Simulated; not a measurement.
# SrAl2O2: one candidate of a structure search, part 2 of 3

The task: take a trial cell of SrAl2O2 to zero force and stress.

DFT PBE, scalar-relativistic, plane waves, PAW. The steps go on from the part before.

## (4) Coarse relaxation

File input.yaml:

```yaml
crystal:
  lattice:
    - [-1.98876586, 1.98876586, 4.79309941]
    - [1.98876586, -1.98876586, 4.79309941]
    - [1.98876586, 1.98876586, -4.79309941]
  atoms:
    - { symbol: Sr, position: [0.0, 0.0, 0.0] }
    - { symbol: Al, position: [0.6114223, 0.6114223, 0.0] }
    - { symbol: Al, position: [0.3885777, 0.3885777, 0.0] }
    - { symbol: O, position: [0.75, 0.25, 0.5] }
    - { symbol: O, position: [0.25, 0.75, 0.5] }
basis:
  ecutwfc: 420
kpoints:
  mp_grid: { grid: [6, 6, 6] }
hamiltonian:
  xc: pbe
scf:
  occupations: { method: gaussian, width: 0.1 }
  lower_state_search: "off"
output:
  forces: true
  stress: true
  eigenvalues: true
relax:
  adjacent_minimum: "off"
  f_tol: 0.04
  max_steps: 70
  cell: { stress_tol: 0.4 }
```

Command:

```
dft run input.yaml --threads 1 --pin off --max-ram 2560MiB --backend cpu --events-out ev --progress --plain --runs-dir out
```

Log:

```text
Warning: RAYON_NUM_THREADS=1 ignored (pool sized by the plan → 1); use --threads N
Engine: dft, x86_64-unknown-linux-gnu
Pseudopotentials: kind: paw
Pseudopotential: Sr, paw, valence charge 10, recommended cutoff 420 eV (normal), Sr.paw
Pseudopotential: Al, paw, valence charge 3, recommended cutoff 420 eV (normal), Al.paw
Pseudopotential: O, paw, valence charge 6, recommended cutoff 420 eV (normal), O.paw
Functional definition: PBE
  parameter kappa = 0.804
  parameter beta = 0.06672455060314922
  exchange = pbe_x(kappa = kappa, mu = beta*pi^2/3)
  correlation = pbe_c(beta = beta)
Crystal: 5 atoms, lattice volume = 75.830 Å³
Basis set: ecut = 420 eV, 1493 PW (Γ), exchange–correlation on 80×80×80 points (8 copies of the dense FFT grid, shifted against one another)
Bands: 19, of which v1, the nominal top of the filled ones, is band 14 counted from 1 (13 counted from 0)
Symmetry: 16 space group operations
Space group: I4/mmm (ITA 139), of the structure as read, at distance tolerance 4.2e-5 Å
k-points: 30 of 216
Non-local potential: Sr, projectors of the file, l = 0: 3, l = 1: 2, l = 2: 2
Non-local potential: Al, projectors of the file, l = 0: 2, l = 1: 2, l = 2: 1
Non-local potential: O, projectors of the file, l = 0: 2, l = 1: 2, l = 2: 1
PAW form: soft (Blöchl's): semilocal exchange-correlation on the pseudo side does not see the compensation charge
PAW one-centre angular grid: Sr, 110 points (default); XC on 64 Gauss nodes
PAW one-centre angular grid: Al, 110 points (default); XC on 64 Gauss nodes
PAW one-centre angular grid: O, 110 points (default); XC on 64 Gauss nodes
Initial density: superposition of atomic densities (neutral atoms: chi_scale 0, normalization atom), corrected by the library's trained network
Initial wavefunctions: pseudopotential atomic-orbital guess
Functional: x = pbe(κ = 0.804, μ = 0.2195149727645171), c = pbe(β = 0.06672455060314922)
SCF iter   1: F=—  HF=-5752.591988 eV  |F-HF|=—  |Δ(HF+E_count)|=         —  Δρ=1.33e-2  dr2=2.93e-1  ethr=1.77e-3  ⟨swp⟩=7.8  Hψ=3881  notcnv=0
preconditioner: auto → Kerker (q_TF=auto, 2.311 Å⁻¹)  [metal: Δε(μ)=0.012 eV  Ē_g=11.816 eV  σ=0.100 eV  W_gap=0.07  n_scr=14 (ndim 8)  ℏωp=21.7 eV  f_vac=0.000  D(μ)=3.40/eV (n_scr^D=32)]
SCF iter   2: F=—  HF=-5752.549239 eV  |F-HF|=—  |Δ(HF+E_count)|=   4.27e-2  Δρ=6.25e-3  dr2=1.06e-1  ethr=1.05e-3  ⟨swp⟩=1.7  Hψ=844  notcnv=0  defer=2
SCF iter   3: F=—  HF=-5752.523556 eV  |F-HF|=—  |Δ(HF+E_count)|=   2.57e-2  Δρ=1.49e-3  dr2=5.40e-3  ethr=3.77e-4  ⟨swp⟩=2.2  Hψ=742  notcnv=0  defer=2
SCF iter   4: F=—  HF=-5752.521918 eV  |F-HF|=—  |Δ(HF+E_count)|=   1.64e-3  Δρ=4.55e-4  dr2=3.66e-4  ethr=1.93e-5  ⟨swp⟩=2.3  Hψ=1022  notcnv=0  defer=12
SCF iter   5: F=—  HF=-5752.521867 eV  |F-HF|=—  |Δ(HF+E_count)|=   5.09e-5  Δρ=1.09e-4  dr2=1.43e-5  ethr=1.31e-6  ⟨swp⟩=2.3  Hψ=878  notcnv=0  defer=12
SCF iter   6: F=—  HF=-5752.521852 eV  |F-HF|=—  |Δ(HF+E_count)|=   1.52e-5  Δρ=2.58e-5  dr2=7.25e-7  ethr=5.11e-8  ⟨swp⟩=2.6  Hψ=875  notcnv=0  defer=14
SCF iter   7: F=-5752.521853 eV  HF=-5752.521853 eV  |F-HF|=1.06e-9  |Δ(HF+E_count)|=   3.55e-7  Δρ=6.42e-6  dr2=4.88e-8  ethr=3.57e-10  ⟨swp⟩=8.8  Hψ=3243  notcnv=0
SCF 1 converged in 7 iterations: F = -5752.521853 eV  dr2 = 4.88e-8
relax step   1: F+E_penalty+E_count = -5752.52185251 eV  Δ(F+E_penalty+E_count) = +0.000e0 eV  max|allowed force component| = 8.045e0 eV/Å  Δτ_max = 0.0000 Å  P = -0.484 GPa  Ω = 75.830 Å³  (7 SCF iters, dr2 threshold 1.00e-7 eV, accepted)
Crystal: 5 atoms, lattice volume = 74.263 Å³
Basis set: ecut = 420 eV, 1427 PW (Γ), exchange–correlation on 80×80×80 points (8 copies of the dense FFT grid, shifted against one another)
Initial density: handed on by an earlier stage of this run
Initial wavefunctions: those handed on with the density
iter 1 solved again at ethr=1.93e-4 eV; its pass at ethr=3.10e-3 eV (dr2=5.40e-2 eV) is discarded
SCF iter   1: F=—  HF=-5754.503959 eV  |F-HF|=—  |Δ(HF+E_count)|=         —  Δρ=1.18e-2  dr2=5.42e-2  ethr=1.93e-4  ⟨swp⟩=1.1  Hψ=4176  notcnv=0
preconditioner: auto → Kerker (q_TF=auto, 2.319 Å⁻¹)  [metal: Δε(μ)=0.087 eV  Ē_g=12.408 eV  σ=0.100 eV  W_gap=0.40  n_scr=14 (ndim 8)  ℏωp=22.0 eV  f_vac=0.000  D(μ)=1.12/eV (n_scr^D=2)]
SCF iter   2: F=—  HF=-5754.497520 eV  |F-HF|=—  |Δ(HF+E_count)|=   6.44e-3  Δρ=6.05e-3  dr2=1.62e-2  ethr=1.93e-4  ⟨swp⟩=1.0  Hψ=571  notcnv=0
SCF iter   3: F=—  HF=-5754.495625 eV  |F-HF|=—  |Δ(HF+E_count)|=   1.89e-3  Δρ=1.30e-3  dr2=1.29e-3  ethr=5.78e-5  ⟨swp⟩=1.0  Hψ=570  notcnv=0
SCF iter   4: F=—  HF=-5754.495504 eV  |F-HF|=—  |Δ(HF+E_count)|=   1.21e-4  Δρ=3.31e-4  dr2=1.07e-4  ethr=4.59e-6  ⟨swp⟩=2.0  Hψ=926  notcnv=0
SCF iter   5: F=—  HF=-5754.495494 eV  |F-HF|=—  |Δ(HF+E_count)|=   1.03e-5  Δρ=5.49e-5  dr2=5.72e-6  ethr=3.81e-7  ⟨swp⟩=1.8  Hψ=696  notcnv=0
SCF iter   6: F=-5754.495493 eV  HF=-5754.495493 eV  |F-HF|=1.73e-7  |Δ(HF+E_count)|=   1.24e-6  Δρ=1.07e-5  dr2=2.71e-7  ethr=1.79e-9  ⟨swp⟩=5.0  Hψ=2989  notcnv=0
SCF 2 converged in 6 iterations: F = -5754.495493 eV  dr2 = 2.71e-7
relax step   2: F+E_penalty+E_count = -5754.49549258 eV  Δ(F+E_penalty+E_count) = -1.974e0 eV  max|allowed force component| = 3.297e0 eV/Å  Δτ_max = 0.1762 Å  P = -2.451 GPa  Ω = 74.263 Å³  energy of the carried Pulay correction = +3.478e-3 eV  (6 SCF iters, dr2 threshold 5.00e-7 eV, accepted)
Crystal: 5 atoms, lattice volume = 70.400 Å³
Basis set: ecut = 420 eV, 1371 PW (Γ), exchange–correlation on 80×80×80 points (8 copies of the dense FFT grid, shifted against one another)
iter 1 solved again at ethr=6.49e-5 eV; its pass at ethr=3.10e-3 eV (dr2=1.82e-2 eV) is discarded
SCF iter   1: F=—  HF=-5755.011461 eV  |F-HF|=—  |Δ(HF+E_count)|=         —  Δρ=4.60e-3  dr2=1.86e-2  ethr=6.49e-5  ⟨swp⟩=1.4  Hψ=3742  notcnv=0
preconditioner: auto → Kerker (q_TF=auto, 2.340 Å⁻¹)  [metal: Δε(μ)=0.014 eV  Ē_g=12.765 eV  σ=0.100 eV  W_gap=0.08  n_scr=14 (ndim 8)  ℏωp=22.6 eV  f_vac=0.000  D(μ)=1.84/eV (n_scr^D=10)]
SCF iter   2: F=—  HF=-5755.009032 eV  |F-HF|=—  |Δ(HF+E_count)|=   2.43e-3  Δρ=2.84e-3  dr2=9.35e-3  ethr=6.49e-5  ⟨swp⟩=1.0  Hψ=570  notcnv=0
SCF iter   3: F=—  HF=-5755.006920 eV  |F-HF|=—  |Δ(HF+E_count)|=   2.11e-3  Δρ=1.23e-3  dr2=7.77e-4  ethr=3.34e-5  ⟨swp⟩=2.6  Hψ=862  notcnv=0
SCF iter   4: F=—  HF=-5755.006753 eV  |F-HF|=—  |Δ(HF+E_count)|=   1.66e-4  Δρ=3.59e-4  dr2=7.08e-5  ethr=2.78e-6  ⟨swp⟩=2.2  Hψ=924  notcnv=0
SCF iter   5: F=—  HF=-5755.006751 eV  |F-HF|=—  |Δ(HF+E_count)|=   2.45e-6  Δρ=7.05e-5  dr2=2.90e-6  ethr=2.53e-7  ⟨swp⟩=2.4  Hψ=844  notcnv=0
SCF iter   6: F=-5755.006752 eV  HF=-5755.006752 eV  |F-HF|=8.54e-9  |Δ(HF+E_count)|=   9.39e-7  Δρ=1.44e-5  dr2=1.60e-7  ethr=1.79e-9  ⟨swp⟩=7.3  Hψ=3076  notcnv=0
SCF 3 converged in 6 iterations: F = -5755.006752 eV  dr2 = 1.60e-7
relax step   3: F+E_penalty+E_count = -5755.00675190 eV  Δ(F+E_penalty+E_count) = -5.113e-1 eV  max|allowed force component| = 1.443e0 eV/Å  Δτ_max = 0.1139 Å  P = +2.050 GPa  Ω = 70.400 Å³  energy of the carried Pulay correction = +1.237e-2 eV  (6 SCF iters, dr2 threshold 5.00e-7 eV, accepted)
[... from here on, the SCF cycles and remarks between the steps are left out ...]
relax step   4: F+E_penalty+E_count = -5755.21423494 eV  Δ(F+E_penalty+E_count) = -2.075e-1 eV  max|allowed force component| = 6.792e-1 eV/Å  Δτ_max = 0.0832 Å  P = +1.850 GPa  Ω = 71.443 Å³  energy of the carried Pulay correction = +9.922e-3 eV  (6 SCF iters, dr2 threshold 5.00e-7 eV, accepted)
relax step   5: F+E_penalty+E_count = -5755.41178540 eV  Δ(F+E_penalty+E_count) = -1.976e-1 eV  max|allowed force component| = 5.366e-1 eV/Å  Δτ_max = 0.0867 Å  P = +0.563 GPa  Ω = 74.048 Å³  energy of the carried Pulay correction = +3.960e-3 eV  (7 SCF iters, dr2 threshold 5.00e-7 eV, accepted)
relax step   6: F+E_penalty+E_count = -5755.74079161 eV  Δ(F+E_penalty+E_count) = -3.290e-1 eV  max|allowed force component| = 3.348e-1 eV/Å  Δτ_max = 0.1023 Å  P = +1.666 GPa  Ω = 75.472 Å³  energy of the carried Pulay correction = +7.899e-4 eV  (6 SCF iters, dr2 threshold 5.00e-7 eV, accepted)
relax step   7: F+E_penalty+E_count = -5756.09185014 eV  Δ(F+E_penalty+E_count) = -3.511e-1 eV  max|allowed force component| = 1.578e-2 eV/Å  Δτ_max = 0.0699 Å  P = +2.019 GPa  Ω = 76.729 Å³  energy of the carried Pulay correction = -1.961e-3 eV  (7 SCF iters, dr2 threshold 5.00e-7 eV, accepted)
relax step   8: F+E_penalty+E_count = -5756.45156990 eV  Δ(F+E_penalty+E_count) = -3.597e-1 eV  max|allowed force component| = 3.209e-1 eV/Å  Δτ_max = 0.0451 Å  P = +1.895 GPa  Ω = 77.786 Å³  energy of the carried Pulay correction = -4.239e-3 eV  (7 SCF iters, dr2 threshold 5.00e-7 eV, accepted)
relax step   9: F+E_penalty+E_count = -5756.78538464 eV  Δ(F+E_penalty+E_count) = -3.338e-1 eV  max|allowed force component| = 1.723e-1 eV/Å  Δτ_max = 0.0166 Å  P = +0.760 GPa  Ω = 78.315 Å³  energy of the carried Pulay correction = -5.368e-3 eV  (6 SCF iters, dr2 threshold 5.00e-7 eV, accepted)
relax step  10: F+E_penalty+E_count = -5757.01417360 eV  Δ(F+E_penalty+E_count) = -2.288e-1 eV  max|allowed force component| = 3.853e-1 eV/Å  Δτ_max = 0.0395 Å  P = +3.239 GPa  Ω = 77.418 Å³  energy of the carried Pulay correction = -3.451e-3 eV  (7 SCF iters, dr2 threshold 5.00e-7 eV, accepted)
relax step  11: F+E_penalty+E_count = -5757.09975918 eV  Δ(F+E_penalty+E_count) = -8.559e-2 eV  max|allowed force component| = 5.927e-3 eV/Å  Δτ_max = 0.0027 Å  P = -0.092 GPa  Ω = 79.498 Å³  energy of the carried Pulay correction = -7.865e-3 eV  (7 SCF iters, dr2 threshold 5.00e-7 eV, accepted)
relax step  12: F+E_penalty+E_count = -5757.10076062 eV  Δ(F+E_penalty+E_count) = -1.001e-3 eV  max|allowed force component| = 2.626e-3 eV/Å  Δτ_max = 0.0013 Å  P = -0.039 GPa  Ω = 79.468 Å³  energy of the carried Pulay correction = -7.802e-3 eV  (4 SCF iters, dr2 threshold 5.00e-7 eV, accepted)
relax step  13: F+E_penalty+E_count = -5757.52476861 eV  Δ(F+E_penalty+E_count) = -4.240e-1 eV  max|allowed force component| = 6.850e-2 eV/Å  Δτ_max = 0.0000 Å  P = +4.154 GPa  Ω = 79.468 Å³  stress off target by 1.10e1 GPa  SCF on the basis re-selected at this cell (its energy is not comparable with the rows above)  (8 SCF iters)
relax step  14: F+E_penalty+E_count = -5757.69540638 eV  Δ(F+E_penalty+E_count) = -1.706e-1 eV  max|allowed force component| = 7.526e-3 eV/Å  Δτ_max = 0.0201 Å  P = +2.771 GPa  Ω = 81.873 Å³  energy of the carried Pulay correction = -5.374e-3 eV  (7 SCF iters, dr2 threshold 5.00e-7 eV, accepted)
relax step  15: F+E_penalty+E_count = -5757.79305768 eV  Δ(F+E_penalty+E_count) = -9.765e-2 eV  max|allowed force component| = 3.761e-3 eV/Å  Δτ_max = 0.0167 Å  P = +1.259 GPa  Ω = 84.425 Å³  energy of the carried Pulay correction = -1.267e-2 eV  (6 SCF iters, dr2 threshold 5.00e-7 eV, accepted)
relax step  16: F+E_penalty+E_count = -5757.81897038 eV  Δ(F+E_penalty+E_count) = -2.591e-2 eV  max|allowed force component| = 3.099e-2 eV/Å  Δτ_max = 0.0157 Å  P = +0.247 GPa  Ω = 86.635 Å³  energy of the carried Pulay correction = -2.051e-2 eV  (7 SCF iters, dr2 threshold 5.00e-7 eV, accepted)
relax step  17: F+E_penalty+E_count = -5757.86699144 eV  Δ(F+E_penalty+E_count) = -4.802e-2 eV  max|allowed force component| = 2.410e-2 eV/Å  Δτ_max = 0.0000 Å  P = +0.635 GPa  Ω = 86.635 Å³  stress off target by 1.42e0 GPa  SCF on the basis re-selected at this cell (its energy is not comparable with the rows above)  (6 SCF iters)
relax step  18: F+E_penalty+E_count = -5757.87025216 eV  Δ(F+E_penalty+E_count) = -3.261e-3 eV  max|allowed force component| = 3.497e-3 eV/Å  Δτ_max = 0.0047 Å  P = +0.118 GPa  Ω = 87.626 Å³  energy of the carried Pulay correction = -1.892e-3 eV  (6 SCF iters, dr2 threshold 5.00e-7 eV, accepted)
iter 1 solved again at ethr=1.41e-6 eV; its pass at ethr=3.10e-3 eV (dr2=3.96e-4 eV) is discarded
SCF iter   1: F=—  HF=-5757.872229 eV  |F-HF|=—  |Δ(HF+E_count)|=         —  Δρ=1.00e-4  dr2=1.39e-6  ethr=1.41e-6  ⟨swp⟩=3.0  Hψ=5113  notcnv=0
eigensolver tolerance schedule: the retry pair's looser diagonalisation over-reported the residual by 284.11 of it (diagonalisation noise at 0.15 of the residual, at the tolerance the schedule requests for it); recorded, not acted on — ethr = c·dr2/N_el stays at c = 1.0e-1
preconditioner: auto → Kerker (q_TF=auto, 2.256 Å⁻¹)  [metal: Δε(μ)=0.009 eV  Ē_g=11.320 eV  σ=0.100 eV  W_gap=0.05  n_scr=20 (ndim 8)  ℏωp=18.6 eV  f_vac=0.000  D(μ)=0.64/eV (n_scr^D=2)]
SCF iter   2: F=—  HF=-5757.872233 eV  |F-HF|=—  |Δ(HF+E_count)|=   3.69e-6  Δρ=5.11e-5  dr2=4.11e-7  ethr=4.96e-9  ⟨swp⟩=3.3  Hψ=1133  notcnv=0
SCF iter   3: F=—  HF=-5757.872243 eV  |F-HF|=—  |Δ(HF+E_count)|=   9.90e-6  Δρ=8.85e-6  dr2=9.08e-8  ethr=1.47e-9  ⟨swp⟩=2.6  Hψ=942  notcnv=0
SCF iter   4: F=—  HF=-5757.872243 eV  |F-HF|=—  |Δ(HF+E_count)|=   9.62e-8  Δρ=3.45e-6  dr2=2.76e-8  ethr=3.24e-10  ⟨swp⟩=2.2  Hψ=932  notcnv=0
SCF iter   5: F=-5757.872243 eV  HF=-5757.872243 eV  |F-HF|=1.44e-9  |Δ(HF+E_count)|=   1.60e-8  Δρ=1.43e-6  dr2=2.07e-9  ethr=1.14e-11  ⟨swp⟩=4.6  Hψ=2728  notcnv=0
SCF 19 converged in 5 iterations: F = -5757.872243 eV  dr2 = 2.07e-9
relax step  19: F+E_penalty+E_count = -5757.87224265 eV  Δ(F+E_penalty+E_count) = -1.990e-3 eV  max|allowed force component| = 3.039e-3 eV/Å  Δτ_max = 0.0000 Å  P = +0.128 GPa  Ω = 87.626 Å³  stress off target by 3.01e-1 GPa  SCF on the basis re-selected at this cell (its energy is not comparable with the rows above)  (5 SCF iters)
basis re-selected at this cell: Δ(F+E_penalty+E_count) = -1.990e-3 eV, ΔP = +0.010 GPa vs the last step (what re-selecting the basis moved, of the pressure what is left beyond the Pulay correction that the steps carried, after the strain that the cell walked since its last selection, with what the two solves' SCF thresholds leave and, on support functions, any second-order correction that the steps lacked; it is no measure of the basis error at this ecutwfc). This SCF's stress stands 3.01e-1 GPa from its target on what of the cell is left free (relax.cell.stress_tol is 4.00e-1 GPa) and its largest allowed force component is 3.04e-3 eV/Å (relax.f_tol is 4.00e-2 eV/Å): within both
SCF converged after 5 iterations
Free energy (F): -5757.872243 eV
Harris-Foulkes:  -5757.872243 eV  (|F-HF|=1.44e-9)
Internal energy: -5757.869059 eV  (E = F + TS)
E sigma→0 (E₀):  -5757.870651 eV
Entropy (-TS):   -0.003184 eV (-0.637 meV/atom)
Fermi energy:    7.827841 eV
--- Per-component energies (eV) ---
  E_band       = -124.150360
  E_kinetic    = 648.663314
  E_local      = -1749.840451  (includes V_loc(G=0)·N_el)
  E_nonlocal   = 316.754274
  E_hartree    = 595.185183
  E_xc         = -401.750452
  E_vxc        = -410.281170  (∫ρ·V_xc dr)
  E_paw        = -3945.831454  (= ΣΔE_a)
  E_vpaw       = -119.819998  (= ΣTr[D̂ρ^β])
  E_aug_tail   = 0.004935  (compensation charges beyond the density's cutoff)
  E_ewald      = -1221.054407
  E_smearing   = -0.003184  (= −TS)
  E_closure    = 0.000000  (closes the sum)
  Σ components = -5757.872243   (vs F -5757.872243, Δ=0.00e0)
--- Forces (eV/Å), atoms counted from 1 ---
  atom   1  Sr     0.00000000     0.00000000    -0.00000000
  atom   2  Al    -0.00000000     0.00000000    -0.00303933
  atom   3  Al     0.00000000     0.00000000     0.00303933
  atom   4  O      0.00000000     0.00000000     0.00000000
  atom   5  O      0.00000000     0.00000000     0.00000000
  max |Σ_I F_I| component: 4.34e-19 eV/Å
--- Stress (GPa, compression-positive) ---
        0.041481      -0.000000      -0.000000
       -0.000000       0.041481      -0.000000
        0.000000      -0.000000       0.301448
  P = ⅓ Tr σ = 0.1281 GPa (1.281 kbar)
--- Band table (eV; the first three rows and the last of 30) ---
  k-point 0: bands = ["-28.2356", "-13.8433", "-11.2044", "-10.2913", "-9.9682", "-9.9682", "-0.1202", "-0.1202", "-0.1111", "3.2184", "3.6625", "3.9390", "3.9390", "7.6538", "8.3088", "9.1182", "11.4487", "12.2066", "12.2066"]
  k-point 1: bands = ["-28.2101", "-13.5335", "-11.5422", "-10.2497", "-10.1193", "-10.1023", "-0.6538", "0.3242", "0.9001", "2.0282", "2.8685", "4.0813", "4.6263", "7.5279", "9.1787", "9.6962", "10.8192", "11.1313", "12.2039"]
  k-point 2: bands = ["-28.1594", "-12.8118", "-12.1218", "-10.3741", "-10.3591", "-10.1698", "-1.4697", "-0.6309", "1.3062", "2.2654", "3.1572", "4.3758", "6.1258", "7.6491", "8.8698", "9.2120", "10.9599", "11.1025", "11.3852"]
  k-point 29: bands = ["-28.2356", "-13.8463", "-11.2044", "-10.2811", "-9.9683", "-9.9683", "-0.2879", "-0.1187", "-0.1187", "3.2246", "3.9386", "3.9386", "5.1622", "5.2398", "9.0570", "9.5965", "11.3030", "11.7555", "11.7555"]
--- Relaxed structure (16 steps of the walk, 16 accepted, 3 SCFs on fresh bases) ---
  F+E_penalty+E_count = -5757.87224265 eV   max|allowed force component| = 3.039e-3 eV/Å   (the final SCF, on the basis selected at the relaxed cell)
  cell:  # Å, volume = 87.6262 Å³
    - [-1.7654025481233375, 1.7654025481233375, 7.02888727353207]
    - [1.7654025481233375, -1.7654025481233375, 7.02888727353207]
    - [1.7654025481233375, 1.7654025481233375, -7.02888727353207]
  atoms:
    - { symbol: Sr, position: [-1.4476841205150875e-19, -1.4476841205150897e-19, -3.183630018755973e-34] }
    - { symbol: Al, position: [0.6903060723681657, 0.6903060723681657, -4.582428427227889e-34] }
    - { symbol: Al, position: [0.3096939276318343, 0.3096939276318343, -4.432709951709743e-34] }
    - { symbol: O, position: [0.75, 0.24999999999999997, 0.5] }
    - { symbol: O, position: [0.24999999999999997, 0.75, 0.5] }
```

Wall time 87 s (1 thread of Intel Xeon at 2.70GHz, shared host); peak memory 0.47 GiB.

Step by step:

```
step  energy from step 1 (eV/cell)  largest force component (eV/Å)  pressure (GPa)  volume (Å³)
   1                        0.0000                          8.0449           -0.48        75.83
   2                       -1.9736                          3.2967           -2.45        74.26
   3                       -2.4849                          1.4433            2.05        70.40
   4                       -2.6924                          0.6792            1.85        71.44
   5                       -2.8899                          0.5366            0.56        74.05
   6                       -3.2189                          0.3348            1.67        75.47
   7                       -3.5700                          0.0158            2.02        76.73
   8                       -3.9297                          0.3209            1.89        77.79
   9                       -4.2635                          0.1723            0.76        78.31
  10                       -4.4923                          0.3853            3.24        77.42
  11                       -4.5779                          0.0059           -0.09        79.50
  12                       -4.5789                          0.0026           -0.04        79.47
  13                       -5.0029                          0.0685            4.15        79.47
  14                       -5.1736                          0.0075            2.77        81.87
  15                       -5.2712                          0.0038            1.26        84.42
  16                       -5.2971                          0.0310            0.25        86.63
  17                       -5.3451                          0.0241            0.64        86.63
  18                       -5.3484                          0.0035            0.12        87.63
  19                       -5.3504                          0.0030            0.13        87.63
```

Step 1 is the start. Steps 13, 17, 19 each repeat the geometry before them on a plane-wave basis chosen anew, so the energy can jump there without any move.

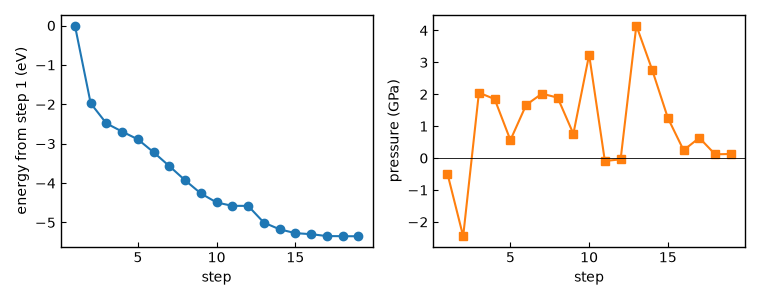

Energy and pressure along the relaxation.

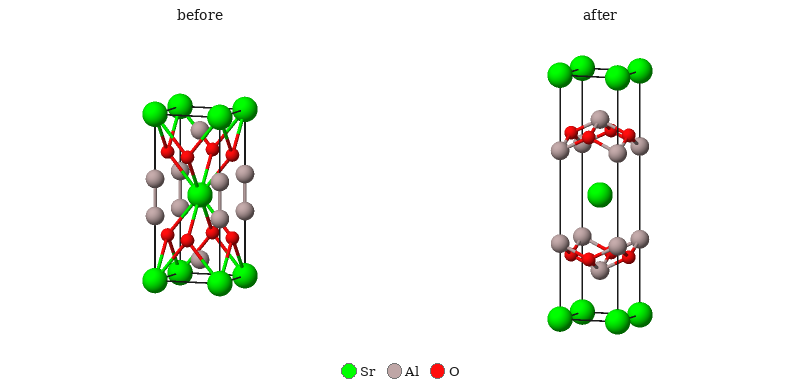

Before and after, at one scale.

Lengths and angles in the start's conventional setting:

|  | before | after | change |
| --- | --- | --- | --- |
| a (Å) | 3.978 | 3.531 | -11.2 % |
| b (Å) | 3.978 | 3.531 | -11.2 % |
| c (Å) | 9.586 | 14.058 | +46.6 % |
| volume (Å³/atom) | 15.17 | 17.53 | +15.6 % |
| shortest distance (Å) | 2.136 | 1.955 | -8.5 % |
| space group (0.01 Å) | I4/mmm | I4/mmm | same |

The run keeps the 16 symmetry operations of the start, so it could not have lowered the symmetry.

(Continued in part 3 of 3.)
